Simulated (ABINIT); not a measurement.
**ZrSe2 (P-3m1): a self-consistent loop beyond G0W0, cycle by cycle**

How far does self-consistency move the gap of ZrSe2 (P-3m1)?

Main program and level: ABINIT 10.8.3; PBE and many-body steps on it, plane waves.

**The experiments to reproduce.**

- Gap 1.2 eV: fundamental indirect gap, quoted from earlier experiment; bulk crystal (quoted in “Stress-Tuned Optical Transitions in Layered 1T-MX2 (M= Hf, Zr, Sn; X= S, Se) Crystals”, 2022, arxiv:2210.12074).

### 1. The starting structure

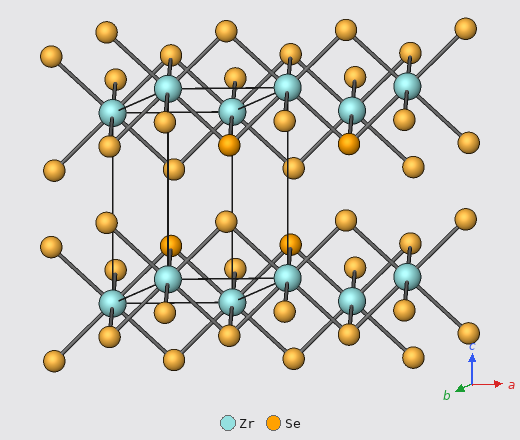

Start, viewed from a free direction; zirconium light teal, selenium orange. 2×1×1 cells are drawn. Some periodic images of atoms are drawn too.

As a file:

```cif
data_structure
_symmetry_space_group_name_H-M 'P-3m1'
_symmetry_Int_Tables_number 164
_cell_length_a 3.7660
_cell_length_b 3.7660
_cell_length_c 6.1500
_cell_angle_alpha 90.000
_cell_angle_beta 90.000
_cell_angle_gamma 120.000
_cell_volume 75.54
loop_
_atom_site_label
_atom_site_type_symbol
_atom_site_symmetry_multiplicity
_atom_site_Wyckoff_symbol
_atom_site_fract_x
_atom_site_fract_y
_atom_site_fract_z
_atom_site_occupancy
Zr1 Zr 1 a 0.00000 0.00000 0.00000 1
Se1 Se 2 d 0.66667 0.33333 0.74195 1
```

 The runs that relaxed it are not among those shown.

### 2. Empty states on the mesh, 3×3×2 mesh, 249 bands

This step: ABINIT 10.8.3; DFT, PBE, plane waves, norm-conserving pseudopotentials.

The sums over transitions need many empty states on a uniform mesh; this step solves for them.

run.abi

```
acell 3*1.0 Angstrom
rprim 
  3.765999999623 0.000000000087 0.000000000000
  -1.882999999887 3.261451670282 0.000000000000
  0.000000000000 0.000000000000 6.150000000000
ntypat 2
znucl 40 34
natom 3
typat 1 2 2
xred 
  -0.000000000000 -0.000000000000 0.000000000000
  0.666666666667 0.333333333333 0.741954167904
  0.333333333333 0.666666666667 0.258045832096
pp_dirpath "pseudos"
pseudos "Zr.upf, Se.upf"
ecut 48
ngkpt 3 3 2
nshiftk 1
shiftk 0 0 0
kptopt 1
chksymbreak 0
iscf -2
irdden 1
istwfk *1
nband 249
nbdbuf 22
tolwfr 1e-09
nstep 60
prtvol 0
indata_prefix "in"
outdata_prefix "out"
tmpdata_prefix "tmp"
```

Launch:

```sh
> OMP_NUM_THREADS=1 mpirun -n 8 abinit run.abi > log
```

Numbers of over 12 decimals in the logs are rounded to 6 here.

What it wrote:

```text
.Version 10.8.3 of ABINIT. v10.8.2 released Aug 2026.

 Symmetries : space group P-3 m 1 (#164); Bravais hP (primitive hexag.)
[... echo of the input left out ...]
== DATASET  1 ==================================================================
-   mpi_nproc: 8, omp_nthreads: 1 (-1 if OMP is not activated)
-    --> not optimal distribution: autoparal keyword recommended in input file <--

--- !DatasetInfo
iteration_state: {dtset: 1, }
dimensions: {natom: 3, nkpt: 6, mband: 249, nsppol: 1, nspinor: 1, nspden: 1, mpw: 8104, }
cutoff_energies: {ecut:  48.0, pawecutdg:  -1.0, }
[...]
3.97302    3.97529    3.97529    3.97886    3.99447    4.00656    4.00656    4.04844
   4.04846    4.05569    4.05860    4.05878    4.06876    4.07624    4.08446    4.08491
   4.08672
 prteigrs : prtvol=0 or 1, do not print more k-points.

== END DATASET(S) ==============================================================
================================================================================

 -outvars: echo values of variables after computation  --------
            nband         249
             nkpt           6
          spgroup         164
 [... the other variables as echoed above ...]

 Calculation completed.
```

It took 3.8 min on 8 MPI ranks of Arm Neoverse N1, shared host; peak memory 0.92 GiB.

Numbers from this step:

```
gap                                                           : 0.4748 eV
k of the valence top                                          : 0, 0, 0
k of the conduction bottom                                    : 0.3333, 0, 0.5
least direct gap                                              : 1.023 eV
k points computed                                             : 6
lowest point of the top converged band, above the valence top : 98.1972 eV
```

On this mesh the gap is 0.475 eV.

The density comes from a self-consistent run that is not shown.

### 3. Screening, 3×3×2 mesh, 227 bands, screening to 163.3 eV

The RPA dielectric matrix is built and inverted for each q.

This step: RPA screening on PBE, plane waves, norm-conserving pseudopotentials.

run.abi, as its differences from that of step 2:

```diff
@@ -21,10 +21,11 @@
 chksymbreak 0
-iscf -2
-irdden 1
 istwfk *1
-nband 249
-nbdbuf 22
-tolwfr 1e-09
-nstep 60
-prtvol 0
+occopt 1
+irdwfk 1
+optdriver 3
+nband 227
+ecuteps 6
+inclvkb 2
+awtr 1
+symchi 1
 indata_prefix "in"
```

What it wrote:

```text
.Version 10.8.3 of ABINIT. v10.8.2 released Aug 2026.

 Symmetries : space group P-3 m 1 (#164); Bravais hP (primitive hexag.)
[... echo of the input left out ...]
== DATASET  1 ==================================================================
-   mpi_nproc: 8, omp_nthreads: 1 (-1 if OMP is not activated)

--- !DatasetInfo
iteration_state: {dtset: 1, }
dimensions: {natom: 3, nkpt: 6, mband: 227, nsppol: 1, nspinor: 1, nspden: 1, mpw: 8104, }
cutoff_energies: {ecut:  48.0, pawecutdg:  -1.0, }
electrons: {nelect:   6.00000000E+01, charge:   0.00000000E+00, occopt:   1.00000000E+00, tsmear:   1.00000000E-02, }

 SCREENING: Calculation of the susceptibility and dielectric matrices

 Based on a program developped by R.W. Godby, V. Olevano, G. Onida, and L. Reining.
 Incorporated in ABINIT by V. Olevano, G.-M. Rignanese, and M. Torrent.
.Using double precision arithmetic ; gwpc =  8

[... cell and pseudopotentials left out ...]
--------------------------------------------------------------------------------

 ==== K-mesh for the wavefunctions ====
 Number of points in the irreducible wedge :     6
[... list of points left out ...]
 Together with 12 symmetry operations and time-reversal symmetry
 yields    18 points in the full Brillouin Zone.

 ==== Q-mesh for the screening function ====
 Number of points in the irreducible wedge :     6
[... list of points left out ...]
 Together with 12 symmetry operations and time-reversal symmetry
 yields    18 points in the full Brillouin Zone.

 setmesh: FFT mesh size selected  =    25x   25x   50
          total number of points  =        31250

 vcoul_init : cutoff-mode = AUXILIARY_FUNCTION
 q-points for optical limit:   1
     1)      0.000010    0.000020    0.000030

- screening: taking advantage of time-reversal symmetry
- Maximum band index for partially occupied states nbvw = 30
- Remaining bands to be divided among processors   nbcw = 197
- Number of bands treated by each node ~24

 Number of electrons calculated from density =   60.0000; Expected =   60.0000
 average of density, n =  0.117703
 r_s =    1.2658
 omega_plasma =   33.0940 [eV]

 calculating chi0 at frequencies [eV] :
  1    0.000000E+00    0.000000E+00
  2    0.000000E+00    3.309404E+01

--------------------------------------------------------------------------------
  q-point number  1        q = ( 0.000000, 0.000000, 0.000000) [r.l.u.]
--------------------------------------------------------------------------------
[... chi0 elements left out ...]
 For q-point:  0.000010 0.000020 0.000030
  dielectric constant =  33.2271
  dielectric constant without local fields =  38.3943

  Average fulfillment of the sum rule on Im[epsilon] for q-point    1 :     50.93  [%]
[... wings left out ...]
  q-point number  2        q = ( 0.333333, 0.000000, 0.000000) [r.l.u.]
--------------------------------------------------------------------------------
[... chi0 elements left out ...]
  Average fulfillment of the sum rule on Im[epsilon] for q-point    2 :     52.95  [%]

 [... 4 further q-points ...]
```

Elapsed: 2.9 min, on 8 MPI ranks; peak memory 2.4 GiB; 22 min of CPU time.

Numbers from this step:

- ε∞ with local fields, on this mesh, along the program's q direction: 33.23
- the same without local fields: 38.39
- plasma frequency: 33.09 eV
- plane waves in the screening matrix: 373

Local fields lower ε∞ by 13 %. On a Γ-centred mesh this coarse the value itself is usually too large, while a short band sum pulls it down.

### 4. G0W0

The self-energy is evaluated for the states that the input lists, and the levels follow from it, in one-shot runs by the linearised quasiparticle equation.

This step: G0W0 on PBE, plane waves, norm-conserving pseudopotentials.

run.abi, as its differences from that of step 3:

```diff
@@ -24,8 +24,17 @@
 irdwfk 1
-optdriver 3
+optdriver 4
 nband 227
+gwcalctyp 0
+ecutsigx 48
+symsigma 1
+nkptgw 2
+kptgw 
+  0.0000000000 0.0000000000 0.0000000000
+  0.3333333333 0.0000000000 0.5000000000
+bdgw 
+  28 32
+  29 32
 ecuteps 6
-inclvkb 2
-awtr 1
-symchi 1
+irdscr 1
+ppmodel 1
 indata_prefix "in"
```

What it wrote:

```text
.Version 10.8.3 of ABINIT. v10.8.2 released Aug 2026.

 Symmetries : space group P-3 m 1 (#164); Bravais hP (primitive hexag.)
[... echo of the input left out ...]
== DATASET  1 ==================================================================
-   mpi_nproc: 8, omp_nthreads: 1 (-1 if OMP is not activated)

--- !DatasetInfo
iteration_state: {dtset: 1, }
dimensions: {natom: 3, nkpt: 6, mband: 227, nsppol: 1, nspinor: 1, nspden: 1, mpw: 8104, }
cutoff_energies: {ecut:  48.0, pawecutdg:  -1.0, }
electrons: {nelect:   6.00000000E+01, charge:   0.00000000E+00, occopt:   1.00000000E+00, tsmear:   1.00000000E-02, }

 SIGMA: Calculation of the GW corrections

 Based on a program developped by R.W. Godby, V. Olevano, G. Onida, and L. Reining.
 Incorporated in ABINIT by V. Olevano, G.-M. Rignanese, and M. Torrent.
.Using double precision arithmetic ; gwpc =  8

[... cell and pseudopotentials left out ...]
--------------------------------------------------------------------------------

 ==== K-mesh for the wavefunctions ====
 Number of points in the irreducible wedge :     6
[... list of points left out ...]
 Together with 12 symmetry operations and time-reversal symmetry
 yields    18 points in the full Brillouin Zone.

 ==== Q-mesh for screening function ====
 Number of points in the irreducible wedge :     6
[... list of points left out ...]
 Together with 12 symmetry operations and time-reversal symmetry
 yields    18 points in the full Brillouin Zone.

 vcoul_init : cutoff-mode = AUXILIARY_FUNCTION
 q-points for optical limit:   1
     1)      0.000010    0.000020    0.000030
 setmesh: FFT mesh size selected  =    40x   40x   75
          total number of points  =       120000

 Number of electrons calculated from density =   60.0000; Expected =   60.0000
 average of density, n =  0.117703
 r_s =    1.2658
 omega_plasma =   33.0940 [eV]

 === KS Band Gaps ===
  >>>> For spin  1
   Minimum direct gap =   1.0233 [eV], located at k-point      :   0.0000  0.0000  0.0000
   Fundamental gap    =   0.4749 [eV], Top of valence bands at :   0.0000  0.0000  0.0000
                                       Bottom of conduction at :   0.3333  0.0000  0.5000
 SIGMA fundamental parameters:
 PLASMON POLE MODEL  1
 number of plane-waves for SigmaX                 8101
 number of plane-waves for SigmaC and W            373
 number of plane-waves for wavefunctions          8101
 number of bands                                   227
 number of independent spin polarizations            1
 number of spinorial components                      1
 number of k-points in IBZ                           6
 number of q-points in IBZ                           6
 number of symmetry operations                      12
 number of k-points in BZ                           18
 number of q-points in BZ                           18
 number of frequencies for dSigma/dE                 9
 frequency step for dSigma/dE [eV]                0.25
 number of omega for Sigma on real axis              0
 max omega for Sigma on real axis  [eV]           0.00
 zcut for avoiding poles [eV]                     0.10

 EPSILON^-1 parameters (SCR file):
 dimension of the eps^-1 matrix on file            373
 dimension of the eps^-1 matrix used               373
 number of plane-waves for wavefunctions          8101
 number of bands                                   227
 number of q-points in IBZ                           6
 number of frequencies                               2
 number of real frequencies                          1
 number of imag frequencies                          1

 matrix elements of self-energy operator (all in [eV])

 Perturbative Calculation

--- !SelfEnergy_ee
iteration_state: {dtset: 1, }
kpoint     : [   0.000,    0.000,    0.000, ]
spin       : 1
KS_gap     :    1.023
QP_gap     :    1.750
Delta_QP_KS:    0.727
data: !SigmaeeData |
     Band     E0 <VxcDFT>   SigX SigC(E0)      Z dSigC/dE  Sig(E)    E-E0       E
       28   6.240 -14.863 -16.832   1.573   0.791  -0.263 -15.176  -0.313   5.926
       29   6.240 -14.863 -16.832   1.573   0.791  -0.263 -15.176  -0.313   5.926
       30   6.273 -14.739 -16.460   1.392   0.792  -0.263 -14.999  -0.260   6.013
       31   7.296 -13.994  -8.255  -5.143   0.785  -0.273 -13.526   0.467   7.763
       32   7.296 -13.994  -8.255  -5.143   0.785  -0.273 -13.526   0.467   7.763

--- !SelfEnergy_ee
iteration_state: {dtset: 1, }
kpoint     : [   0.333,    0.000,    0.500, ]
spin       : 1
KS_gap     :    1.573
QP_gap     :    2.257
Delta_QP_KS:    0.684
data: !SigmaeeData |
     Band     E0 <VxcDFT>   SigX SigC(E0)      Z dSigC/dE  Sig(E)    E-E0       E
       29   5.056 -13.810 -15.995   1.714   0.789  -0.268 -14.181  -0.371   4.685
       30   5.174 -14.126 -16.237   1.637   0.789  -0.268 -14.500  -0.374   4.800
       31   6.748 -13.119  -8.209  -4.518   0.791  -0.263 -12.809   0.309   7.057
       32   8.670 -14.961  -8.756  -5.531   0.777  -0.287 -14.437   0.524   9.194

== END DATASET(S) ==============================================================
================================================================================

 -outvars: echo values of variables after computation  --------
           etotal      0.0000000000E+00
            nband         227
             nkpt           6
          spgroup         164
 [... the other variables as echoed above ...]

 Calculation completed.
```

The job ended after 38 s (8 MPI ranks; peak memory 1.9 GiB).

This step gave:

* G0W0 gap on the points computed: 1.044 eV
* starting gap on the mesh: 0.4748 eV
* k of the valence top: 0, 0, 0
* k of the conduction bottom: 0.3333, 0, 0.5
* Z at the valence top: 0.792
* Z at the conduction bottom: 0.791
* least direct G0W0 gap on the computed points: 1.75 eV

The gap on the mesh goes from 0.47 eV to 1.04 eV, a correction of +0.57 eV.

### 5. evGW0, cycle 1

This step: evGW0 on PBE, plane waves, norm-conserving pseudopotentials.

run.abi, as its differences from that of step 4:

```diff
@@ -26,12 +26,20 @@
 nband 227
-gwcalctyp 0
+gwcalctyp 10
 ecutsigx 48
 symsigma 1
-nkptgw 2
+nkptgw 6
 kptgw 
   0.0000000000 0.0000000000 0.0000000000
+  0.3333333333 0.0000000000 0.0000000000
+  0.3333333333 0.3333333333 0.0000000000
+  0.0000000000 0.0000000000 0.5000000000
   0.3333333333 0.0000000000 0.5000000000
+  0.3333333333 0.3333333333 0.5000000000
 bdgw 
-  28 32
-  29 32
+  25 35
+  25 35
+  25 35
+  25 35
+  25 35
+  25 35
 ecuteps 6
```

What it wrote:

```text
.Version 10.8.3 of ABINIT. v10.8.2 released Aug 2026.

 Symmetries : space group P-3 m 1 (#164); Bravais hP (primitive hexag.)
[... echo of the input left out ...]
== DATASET  1 ==================================================================
-   mpi_nproc: 8, omp_nthreads: 1 (-1 if OMP is not activated)

--- !DatasetInfo
iteration_state: {dtset: 1, }
dimensions: {natom: 3, nkpt: 6, mband: 227, nsppol: 1, nspinor: 1, nspden: 1, mpw: 8104, }
cutoff_energies: {ecut:  48.0, pawecutdg:  -1.0, }
electrons: {nelect:   6.00000000E+01, charge:   0.00000000E+00, occopt:   1.00000000E+00, tsmear:   1.00000000E-02, }

 SIGMA: Calculation of the GW corrections

 Based on a program developped by R.W. Godby, V. Olevano, G. Onida, and L. Reining.
 Incorporated in ABINIT by V. Olevano, G.-M. Rignanese, and M. Torrent.
.Using double precision arithmetic ; gwpc =  8

[... cell and pseudopotentials left out ...]
--------------------------------------------------------------------------------

 ==== K-mesh for the wavefunctions ====
 Number of points in the irreducible wedge :     6
[... list of points left out ...]
 Together with 12 symmetry operations and time-reversal symmetry
 yields    18 points in the full Brillouin Zone.

 ==== Q-mesh for screening function ====
 Number of points in the irreducible wedge :     6
[... list of points left out ...]
 Together with 12 symmetry operations and time-reversal symmetry
 yields    18 points in the full Brillouin Zone.

 vcoul_init : cutoff-mode = AUXILIARY_FUNCTION
 q-points for optical limit:   1
     1)      0.000010    0.000020    0.000030
 setmesh: FFT mesh size selected  =    40x   40x   75
          total number of points  =       120000

 Number of electrons calculated from density =   60.0000; Expected =   60.0000
[...]
KS_gap     :    1.573
QP_gap     :    2.257
Delta_QP_KS:    0.684
data: !SigmaeeData |
     Band     E_DFT   <VxcDFT>   E(N-1)  <Hhartree>   SigX  SigC[E(N-1)]    Z     dSigC/dE  Sig[E(N)]  DeltaE  E(N)_pert E(N)_diago
[...]
--- !SelfEnergy_ee
iteration_state: {dtset: 1, }
kpoint     : [   0.333,    0.333,    0.500, ]
spin       : 1
KS_gap     :    3.906
QP_gap     :    4.695
Delta_QP_KS:    0.789
data: !SigmaeeData |
     Band     E_DFT   <VxcDFT>   E(N-1)  <Hhartree>   SigX  SigC[E(N-1)]    Z     dSigC/dE  Sig[E(N)]  DeltaE  E(N)_pert E(N)_diago
[...]
34    11.164   -15.695    11.164    26.858    -9.919    -5.002     0.783    -0.276   -15.088     0.606    11.770    11.938
       35    11.164   -15.695    11.164    26.858    -9.919    -5.002     0.783    -0.276   -15.088     0.606    11.770    11.938

 New Fermi energy :        2.403971E-01 Ha ,    6.541539E+00 eV

 === QP Band Gaps ===
  >>>> For spin  1
   Minimum direct gap =   1.9464 [eV], located at k-point      :   0.0000  0.0000  0.0000
   Fundamental gap    =   1.1939 [eV], Top of valence bands at :   0.0000  0.0000  0.0000
                                       Bottom of conduction at :   0.3333  0.0000  0.5000

 writing QP data on file : out_QPS

 Convergence of QP corrections
 >>>>> For spin  1 <<<<<
.  kptgw no:  1; Maximum DeltaE = (   0.000   0.000) for band index:  1
.  kptgw no:  2; Maximum DeltaE = (   0.000   0.000) for band index: 11
.  kptgw no:  3; Maximum DeltaE = (   0.000   0.000) for band index:  1
.  kptgw no:  4; Maximum DeltaE = (   0.518  -0.000) for band index: 10
.  kptgw no:  5; Maximum DeltaE = (   0.597   0.000) for band index:  2
.  kptgw no:  6; Maximum DeltaE = (   0.432   0.000) for band index: 11

== END DATASET(S) ==============================================================
================================================================================

 -outvars: echo values of variables after computation  --------
           etotal      0.0000000000E+00
            nband         227
             nkpt           6
          spgroup         164
 [... the other variables as echoed above ...]

 Calculation completed.
```

Run time: 3.9 min. Hardware: 8 MPI ranks; peak memory 3.1 GiB.

This step gave:

```
quasiparticle gap on the mesh                         : 1.193 eV
gap of the density functional on the mesh             : 0.4748 eV
k of the valence top                                  : 0, 0, 0
k of the conduction bottom                            : 0.3333, 0, 0.5
Z at the valence top                                  : 0.792
Z at the conduction bottom                            : 0.791
least direct quasiparticle gap on the computed points : 1.946 eV
```

Against G0W0 in ABINIT (3×3×2 mesh, 227 bands, screening to 163.3 eV, Godby-Needs plasmon pole), the gap moves by +0.149 eV. This first cycle still uses the starting levels; it takes the full correction, at all points of the mesh, and its linearised value is 1.044 eV.

### 6. evGW0, cycle 2

The corrected levels of the last cycle go back in.

run.abi, as its differences from that of step 5:

```diff
@@ -47,2 +47,3 @@
 ppmodel 1
+irdqps 1
 indata_prefix "in"
```

What it wrote:

```text
.Version 10.8.3 of ABINIT. v10.8.2 released Aug 2026.

 Symmetries : space group P-3 m 1 (#164); Bravais hP (primitive hexag.)
[... echo of the input left out ...]
== DATASET  1 ==================================================================
-   mpi_nproc: 8, omp_nthreads: 1 (-1 if OMP is not activated)

--- !DatasetInfo
iteration_state: {dtset: 1, }
dimensions: {natom: 3, nkpt: 6, mband: 227, nsppol: 1, nspinor: 1, nspden: 1, mpw: 8104, }
cutoff_energies: {ecut:  48.0, pawecutdg:  -1.0, }
[...]
.  kptgw no:  4; Maximum DeltaE = (  -0.053  -0.000) for band index: 11
.  kptgw no:  5; Maximum DeltaE = (  -0.058   0.000) for band index: 10
.  kptgw no:  6; Maximum DeltaE = (  -0.047  -0.000) for band index: 10

== END DATASET(S) ==============================================================
================================================================================

 -outvars: echo values of variables after computation  --------
           etotal      0.0000000000E+00
            nband         227
             nkpt           6
          spgroup         164
 [... the other variables as echoed above ...]

 Calculation completed.
```

Wall time 3.9 min (8 MPI ranks); peak memory 3.1 GiB; 30 min of CPU time.

Numbers from this step:

```yaml
quasiparticle_gap_on_the_mesh: 1.131 eV
gap_of_the_density_functional_on_the_mesh: 0.4748 eV
k_of_the_valence_top: 0, 0, 0
k_of_the_conduction_bottom: 0.3333, 0, 0.5
least_direct_quasiparticle_gap_on_the_computed_points: 1.861 eV
```

Against the cycle before, the gap moves by −0.062 eV.

[end of part 1 of 3]

[Paths, hosts, dates, memory and timing lines, banners, echoed tables and standing remarks are left out of the program output.]

[Logs are printed without paths, hosts, clocks, repeated set-up lines and the standing remarks that a program may print on its own settings, such as how far it seeks lower states.]

[Runs of the session that timed out or met a known fault of the program may be left out.]

[Hosts, paths, dates, database ids (printed as entryN), source tags and the programs' standing remarks are cut or masked in the printed files.]

[G0W0 gaps are taken among the corrected bands and points alone; a level outside them can change the order at an edge.]

[Where the unnamed code stands beside ABINIT at settings called matched, ABINIT's density can come from a denser mesh and the files from another edition; pairs whose starting gaps differed by over 0.03 eV were left out, so agreement reads better than it is.]
